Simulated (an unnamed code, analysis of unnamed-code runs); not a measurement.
# V_F (site 1) (0) in a 54-atom cell of Ba2ZnF6 (I4/mmm), part 2 of 2

Aim: the structure, spin and electronic states of V_F (site 1) in Ba2ZnF6 (I4/mmm) with charge 0. The model is a cell of 54 host atoms with 1 F taken out.

unnamed code; plane-wave PAW DFT, PBEsol; relaxation and single points of a defect supercell.

So far: Starting point; Relaxing the atoms, PBEsol.

### Step 2. Relaxing the atoms, PBEsol (continued)

Level of this step: plane-wave PAW DFT, PBEsol; relaxation of all atoms of a defect supercell; PAW set soft_1 (unnamed code).

The steps of the relaxation:

| step | energy less that of the first step (eV) | largest force component (eV/Å) |
| --- | --- | --- |
| 1 | 0.0000 | 1.1568 |
| 2 | -0.2489 | 0.6393 |
| 3 | -0.5670 | 0.0895 |
| 4 | -0.6273 | 0.0574 |
| 5 | -0.6601 | 0.0520 |
| 6 | -0.6625 | 0.0772 |
| 7 | -0.7002 | 0.0245 |
| 8 | -0.7140 | 0.0128 |
| 9 | -0.7091 | 0.0878 |
| 10 | -0.7161 | 0.0042 |
| 11 | -0.7160 | 0.0155 |
| 12 | -0.7162 | 0.0107 |
| 13 | -0.7163 | 0.0044 |

Relaxation steps 9, 11 were tried and not accepted.

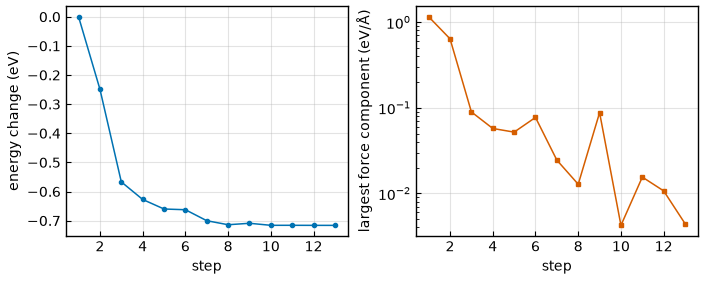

Energy and largest force along the relaxation.

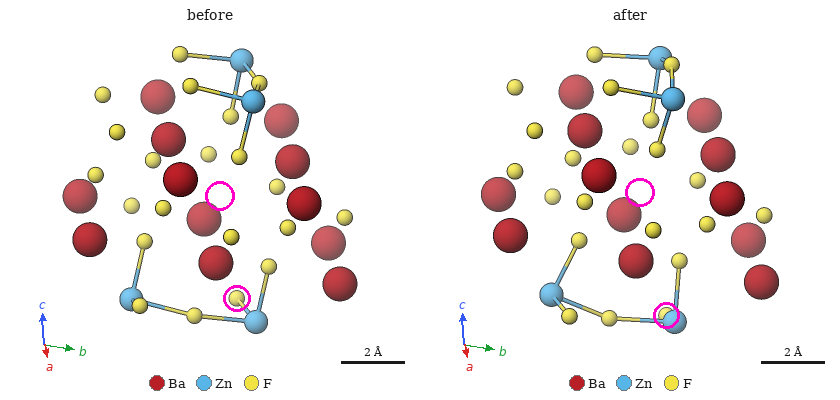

Before and after: the atoms that start within 5 Å of the centre. F17, which moves most, is ringed if it is among them. A ring with no atom in it marks the empty centre.

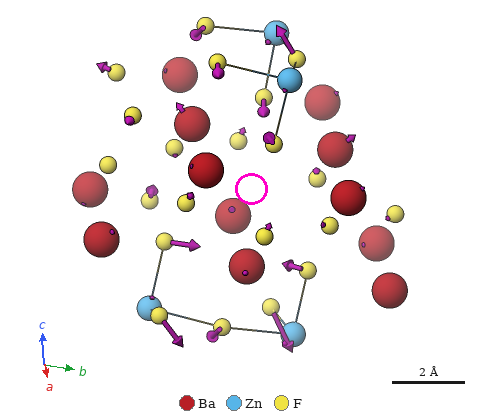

Displacements in the relaxation from the typed sites near the centre, exaggerated, the mean shift taken out; the longest in the cell stands for 0.73 Å. A ring marks the centre wherever it is empty.

The atoms that moved most (Å, from the sites as typed, ahead of the random displacement, the mean shift of all atoms taken out):

```
atom      dx      dy      dz  length
 F17   0.436   0.005  -0.590   0.733
 F15  -0.049   0.495  -0.354   0.611
 F14  -0.037  -0.554  -0.080   0.561
 F35   0.407   0.002  -0.371   0.551
 F44  -0.368   0.009   0.408   0.550
 F41  -0.032  -0.545  -0.021   0.546
  F9  -0.382   0.007   0.384   0.542
  F4   0.439  -0.265   0.102   0.522
```

The largest force component ends at 0.0044 eV/Å, within the tolerance of 0.01 eV/Å. The energy fell by 0.72 eV, counted from the randomly displaced start.

Neighbours of the ideal centre at the end:

```csv
atom,distance (Å)
F14,2.476
F4,2.516
F40,2.536
Ba37,2.647
Ba11,2.661
Ba1,2.757
F13,2.758
Ba10,2.758
F33,2.793
```

### Step 3. Single point

This run also reports how far each state near the gap is spread, and the spin density at the nuclei.

q0_M1.point/input.yaml

```yaml
crystal:
  checkpoint: "../q0_M1.relax_smeared.run"
  host: checkpoint
basis:
  ecutwfc: 420
  xc_grid: 2
hamiltonian:
  xc: pbesol
  pseudopotentials: { kind: paw, paw: { folder: soft_1 }, xc_functional: pbe }
kpoints:
  mp_grid: { grid: [1, 1, 1] }
magnetization:
  spin_polarized: true
  initial_magnetization: 1
  spin_locking: { lock_magnetization: hard }
scf:
  occupations: { method: fermi_dirac, width: 0.01 }
  max_iter: 60
output:
  forces: true
  eigenvalues: true
  charged_corrections:
    epsilon: [2.72, 2.72, 2.66]
    static_epsilon: [22.51, 22.51, 20.31]
    defect_position: [0.374047, 0.415912, 0.497908]
  eigenstates: { localisation: true }
  populations: true
  efg: {}
  band_densities: [{ bands: [v1, v1] }, { bands: [c1, c1] }]
  write_density: true
  write_potential: true
  volumetric_format: npy
  elf: true
checkpoint:
  read: "../q0_M1.relax_smeared.run"
  write: "../q0_M1.point.run"
  compress: false
  write_wavefunctions: false
  write_every: 100000
```

The run is started by

```bash
> dft run input.yaml --threads 4 --pin off --max-ram 11304MiB --backend cpu --events-out ev --progress --plain --runs-dir out
```

Numbers of over 12 decimals in the logs are rounded to 6 here.

The log of the run:

```text
[...]
crystal.checkpoint: the structure is that of <dir>, a `relax` run, at its step 13: its result, under pbesol at a charge of 0 e; 53 atoms read, 0 with a starting moment; crystal.structure_sha256 for this input is
Ba: output.efg is read without spin–orbit coupling, which moves field gradients at and beside such atoms by some per cent and up to a factor of two; PAW files take it under magnetization.noncollinear and magnetization.spin_orbit
[...]
Crystal: 53 atoms, lattice volume = 802.430 Å³
Basis set: ecut = 420 eV, 15695 PW (Γ), exchange–correlation on 120×180×120 points (8 copies of the dense FFT grid, shifted against one another)
Bands: 272, of which v1, the nominal top of the filled ones, is band 219 counted from 1 (218 counted from 0)
Symmetry: 1 space group operations
[...]
k-points: 1
[...]
Stability of the state it starts from, as read at its close in the collinear treatment: not read negative (Ritz values of 1 − χ₀K, real part plus size of imaginary part, from 1.1 to 1.5, by its mixing steps under no symmetry); [...]
Starting moments: Σ|m| = 1 μB on 53 of 53 sites; this step starts from the density that it was given
[...]
SCF iter   1: F=—  HF=-118132.226625 eV  |F-HF|=—  |Δ(HF+E_count)|=         —  Δρ=1.16e-6 (↑1.15e-6 ↓1.16e-6)  dr2=2.37e-8  dr2_m=1.37e-11  M=1.000 μB ∫|m|=1.053 μB  β_m=0.30  ethr=1.72e-11  ⟨swp⟩=5.0  Hψ=1352  notcnv=0
[...]
SCF iter   2: F=-118132.226625 eV  HF=-118132.226625 eV  |F-HF|=2.10e-9  |Δ(HF+E_count)|=   4.92e-9  Δρ=5.48e-7 (↑5.39e-7 ↓5.48e-7)  dr2=6.97e-9  dr2_m=7.36e-12  M=1.000 μB ∫|m|=1.053 μB  ethr=5.43e-12  ⟨swp⟩=6.5  Hψ=2548  notcnv=0
SCF 1 converged in 2 iterations: F = -118132.226625 eV  dr2 = 6.97e-9
[...]
SCF converged after 2 iterations
[...]
Magnetization: 1.0000 μB (219.0000 up, 218.0000 down)
Absolute magnetization: 1.0698 μB (∫|ρ↑−ρ↓|, with the PAW one-centre terms)
[...]
Per-site moments (μB) at R_I (Å): [(0.00415537, 1.058057), (0.00185682, 1.048446), (0.015687, 0.811889), [... 50 left out ...]
Free energy (F): -118132.226625 eV
[...]
Internal energy: -118132.226625 eV  (E = F + TS)
E sigma→0 (E₀):  -118132.226625 eV
Fermi energy:    10.124640 (↑ 10.673711, ↓ 7.848571) eV
[...]
--- Forces (eV/Å), atoms counted from 1 ---
  atom   1  Ba     0.00291824     0.00190184     0.00212614
  atom   2  Ba     0.00040381    -0.00343061    -0.00221846
  [... 1 atom left out ...]
  atom   4  F     -0.00096097    -0.00045483     0.00046491
  [... 5 atoms left out ...]
  atom  10  Ba    -0.00078036    -0.00138418     0.00278421
  atom  11  Ba     0.00157152    -0.00247312    -0.00182078
  [... 1 atom left out ...]
  atom  13  F     -0.00004660     0.00044173     0.00004149
  atom  14  F     -0.00023142    -0.00014327    -0.00051527
  [... 18 atoms left out ...]
  atom  33  F     -0.00169099    -0.00056077    -0.00087076
  [... 3 atoms left out ...]
  atom  37  Ba     0.00433781     0.00118941    -0.00043220
  [... 2 atoms left out ...]
  atom  40  F     -0.00047044     0.00000081    -0.00087737
  [... 1 atom left out ...]
  atom  42  F     -0.00016626    -0.00033685    -0.00087267
  [... 11 atoms left out ...]
  max |Σ_I F_I| component: 2.26e-5 eV/Å
--- PAW observables at the nuclei: V_zz in 10²¹ V/m², potentials from the cell's mean, atoms counted from 1 ---
  atom   1  Ba V_zz =    +7.539687   η = 0.6369   by run symmetry: allowed
            electrostatic potential = -9624.692587 V   contact ρ = 2226492.455000 e/Å³   contact ρ_s (e/Å³): all electrons +2.909647, valence +2.893555
  [... 4 lines on atoms farther from the defect left out ...]
  atom   4  F  V_zz =    +5.901376   η = 0.1409   by run symmetry: allowed
[...]
atom  10  Ba V_zz =    +6.843227   η = 0.8730   by run symmetry: allowed
[...]
atom  11  Ba V_zz =   +11.841670   η = 0.2363   by run symmetry: allowed
[...]
atom  13  F  V_zz =    +5.299794   η = 0.2112   by run symmetry: allowed
[...]
atom  14  F  V_zz =    +6.083102   η = 0.1044   by run symmetry: allowed
[...]
atom  33  F  V_zz =    -1.065753   η = 0.6629   by run symmetry: allowed
[...]
atom  37  Ba V_zz =   +13.270149   η = 0.3745   by run symmetry: allowed
[...]
atom  40  F  V_zz =    +5.843356   η = 0.2674   by run symmetry: allowed
[...]
atom  42  F  V_zz =    -1.359730   η = 0.7884   by run symmetry: allowed
[...]
--- Band table (eV) ---
[...]
--- Löwdin populations: 53 sites ---
  site symbol       q [e]    m [muB]
     0     Ba      8.2651     0.0523
     1     Ba      8.2406     0.0208
  [... 1 atom left out ...]
     3      F      7.7471     0.0066
  [... 5 atoms left out ...]
     9     Ba      8.2671     0.0551
    10     Ba      8.2703     0.0617
  [... 1 atom left out ...]
    12      F      7.7441     0.0086
    13      F      7.7455     0.0076
  [... 18 atoms left out ...]
    32      F      7.7782     0.0025
  [... 3 atoms left out ...]
    36     Ba      8.2709     0.0602
  [... 2 atoms left out ...]
    39      F      7.7451     0.0086
  [... 1 atom left out ...]
    41      F      7.7779     0.0025
  [... 11 atoms left out ...]
  spilling = 0.007968 (of n_electrons = 437.000000)
--- Band densities, each state counted as filled ---
  window                                       electrons  max residual (eV)  cut levels
  bands: [v1, v1]                    1.000000 + 1.000000             2.5e-5           0
  bands: [c1, c1]                    1.000000 + 1.000000             2.5e-5           0
```

Elapsed: 18 s, on 4 threads of Arm Neoverse V1, shared host; peak memory 1.5 GiB.

From eigenstates.tsv, first k-point; energies on the run's zero. The participation number counts the atoms that a state is spread over, of 53; bands count from 0.

| spin | band | energy (eV) | occupation | participation | largest share on | share |
| --- | --- | --- | --- | --- | --- | --- |
| down | 212 | 5.037 | 1.00 | 12.4 | Zn29 | 0.14 |
| down | 213 | 5.172 | 1.00 | 17.4 | Zn12 | 0.12 |
| down | 214 | 5.235 | 1.00 | 16.3 | Zn47 | 0.12 |
| down | 215 | 5.299 | 1.00 | 8.5 | Zn38 | 0.19 |
| down | 216 | 5.401 | 1.00 | 8.0 | Zn29 | 0.21 |
| down | 217 | 5.506 | 1.00 | 8.0 | Zn47 | 0.20 |
| down | 218 | 10.191 | 0.00 | 36.7 | Zn12 | 0.06 |
| down | 219 | 11.515 | 0.00 | 28.2 | Ba37 | 0.09 |
| down | 220 | 11.655 | 0.00 | 27.8 | Zn3 | 0.08 |
| down | 221 | 11.873 | 0.00 | 30.5 | Ba11 | 0.08 |
| down | 222 | 12.275 | 0.00 | 29.6 | Zn12 | 0.08 |
| up | 213 | 5.157 | 1.00 | 17.6 | Zn12 | 0.12 |
| up | 214 | 5.221 | 1.00 | 16.3 | Zn47 | 0.12 |
| up | 215 | 5.285 | 1.00 | 8.5 | Zn38 | 0.19 |
| up | 216 | 5.386 | 1.00 | 8.0 | Zn29 | 0.21 |
| up | 217 | 5.492 | 1.00 | 8.0 | Zn47 | 0.20 |
| up | 218 | 10.059 | 1.00 | 36.9 | Zn12 | 0.06 |
| up | 219 | 11.289 | 0.00 | 22.0 | Ba37 | 0.11 |
| up | 220 | 11.569 | 0.00 | 26.2 | Zn3 | 0.08 |
| up | 221 | 11.742 | 0.00 | 34.7 | Zn20 | 0.07 |
| up | 222 | 12.205 | 0.00 | 28.1 | Zn12 | 0.08 |
| up | 223 | 12.357 | 0.00 | 40.8 | F32 | 0.05 |

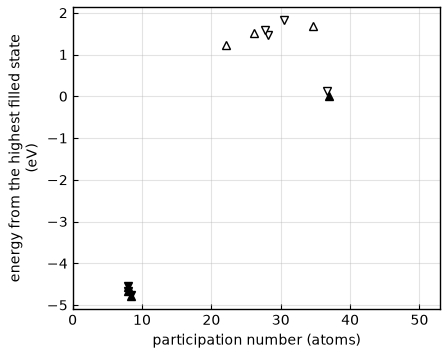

States next to the filling edge at the first k-point: energy against spread. Filled marks are occupied, open marks empty; triangles up and down are the spins.

Under PBEsol at the zone centre alone, the highest filled state is spin up, spread over 37 of 53 atoms, and the lowest empty one, 0.13 eV above it, is spin down, spread over 37 of 53 atoms.

Löwdin populations of the atoms near the centre, and their excess over far atoms of the same element, which can also hold differences between inequivalent host sites (the log counts sites from 0):

| atom | distance from the centre (Å) | electrons | excess |
| --- | --- | --- | --- |
| F14 | 2.48 | 7.745 | -0.003 |
| F4 | 2.52 | 7.747 | -0.002 |
| F40 | 2.54 | 7.745 | -0.004 |
| Ba37 | 2.65 | 8.271 | 0.032 |
| Ba11 | 2.66 | 8.270 | 0.031 |
| Ba1 | 2.76 | 8.265 | 0.026 |
| F13 | 2.76 | 7.744 | -0.005 |
| Ba10 | 2.76 | 8.267 | 0.028 |

The atoms' spheres hold 0.26 of the 1 μB, none over 0.03 μB.

Contact couplings A = (2/3) μ0 ge μB gN μN ρs / (2S h), for each element's most abundant magnetic isotope:

```
atom  isotope  distance from the centre (Å)  contact spin density (e/Å³)  A (MHz)
 F41      19F                          5.07                         1.03    640.0
 F17      19F                          5.32                        0.823    513.0
 F44      19F                          4.38                        0.784    488.9
 F23      19F                          4.97                        0.757    471.7
  F9      19F                          5.08                        0.715    445.6
 F35      19F                          4.66                        0.705    439.5
 F15      19F                          4.39                        0.687    428.3
 F50      19F                          4.98                        0.662    412.6
  F6      19F                          5.39                        0.639    398.4
 F53      19F                          5.45                        0.626    390.4
```

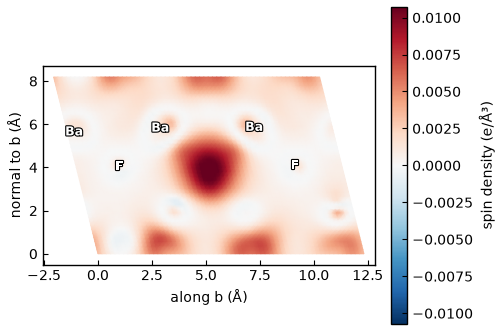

Spin density in the bc plane at fractional x = 0.374, through the centre, with atoms of Ba and F within 0.45 Å of it.

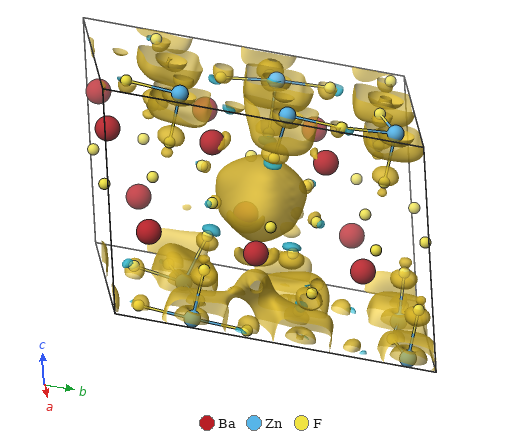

Surfaces of spin density = ±0.0034 e/Å³, which hold about 50 % of the integral of its size. The two colours are the two signs. Bonds to atoms that aren't drawn are left out.

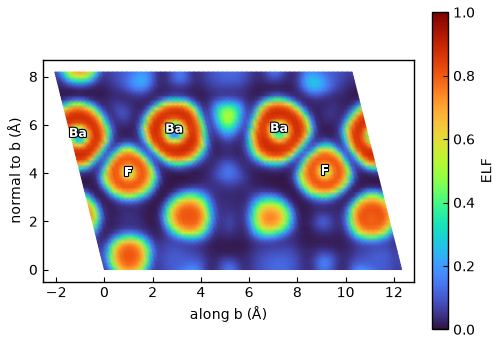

ELF in the bc plane at fractional x = 0.374, through the centre, with atoms of Ba and F within 0.45 Å of it. It is the smooth field of the valence electrons, not physical close to the nuclei.

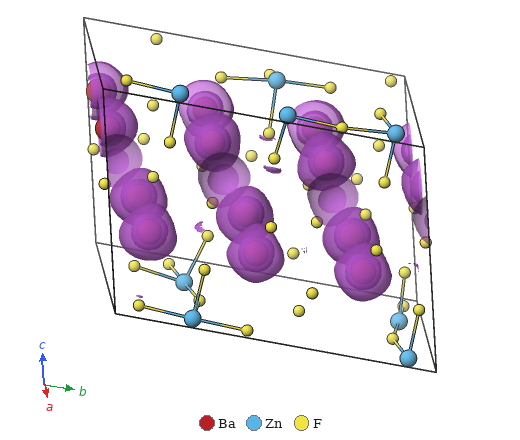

Surface of ELF = 0.82. Bonds to atoms that aren't drawn are left out.

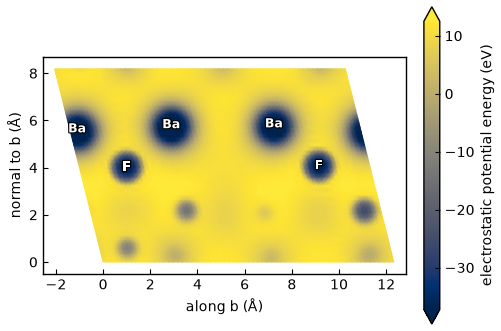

Electrostatic potential energy in the bc plane at fractional x = 0.374, through the centre, with atoms of Ba and F within 0.45 Å of it. With pseudopotentials it is smooth inside the atoms' cores, unlike the true potential.

From the caveats of place-levels on the PBEsol run of this state at the zone centre alone, each cut to its opening words:

- charge 0 (1 μB): its only k-point is the zone centre, where a defect's energies can be off by tenths of an eV or more
- charge 0 (1 μB): its displacements don't fall off away from the defect: farther atoms stand 0.055 Å off the host's places

### Step 4. Results

```json
{
  "charge": "0",
  "total moment": "1.00 μB, locked in the input",
  "energy gained in the first finished relaxation of this state as set up": "0.72 eV, from the randomly displaced start",
  "largest displacement from the ideal sites": "0.73 Å",
  "atoms nearest to the centre": "F 2.48, F 2.52, F 2.54, Ba 2.65, Ba 2.66, Ba 2.76, F 2.76, Ba 2.76, F 2.79 Å",
  "highest filled state at the first k-point": "spin up, spread over 37 of 53 atoms",
  "lowest empty state at the first k-point": "0.13 eV above it, spin down, spread over 37 of 53 atoms"
}
```

At charge 0 the cell relaxes by 0.72 eV from its start (a figure that depends in part on that start) in its first finished relaxation; after the last one (PBEsol) atoms stand up to 0.73 Å from the ideal sites; at the first k-point the highest filled state is spread over 37 of 53 atoms and the lowest empty one lies 0.13 eV above it. place-levels (PBEsol) holds charge 0 at 1 μB, and puts (+1/0) at 4.57 eV above the valence top, with a gap of 4.88 eV. The energy fell by 0.716 eV from the randomly displaced start; against the sites as typed, F17 ends farthest off, by 0.73 Å, once the mean shift is taken out. Atoms in the farther half of the cell moved by 0.11 Å (median): the host may distort by itself, the coarse k-points may move its atoms, or the cell is too small for the defect's strain, so these moves and energies may not be those of an isolated defect. Under PBEsol the spin or a carrier reads as spread out; as far as it is, those hyperfine couplings shrink as the cell grows and aren't those of a centre alone. What this leaves open: sampling at the zone centre alone can move energies of charged and open-shell states by tenths of an eV or more in cells of this size; the images are only 8.2 Å apart; PBEsol makes the gap too small and tends to spread out bound carriers; spin–orbit coupling, which can matter with heavy atoms, is left out.

[Logs are printed without paths, hosts, clocks, repeated set-up lines and the standing remarks that a program may print on its own settings, such as how far it seeks lower states.]

[Hosts, paths, dates, database ids (printed as entryN), source tags and the programs' standing remarks are cut or masked in the printed files.]

[A defect's name tells the site on which it was built; relaxed atoms can leave that site.]

[For some hosts the program warned that the k-mesh of the response run may be too coarse for force constants and the static dielectric constant; such warnings are not shown here.]
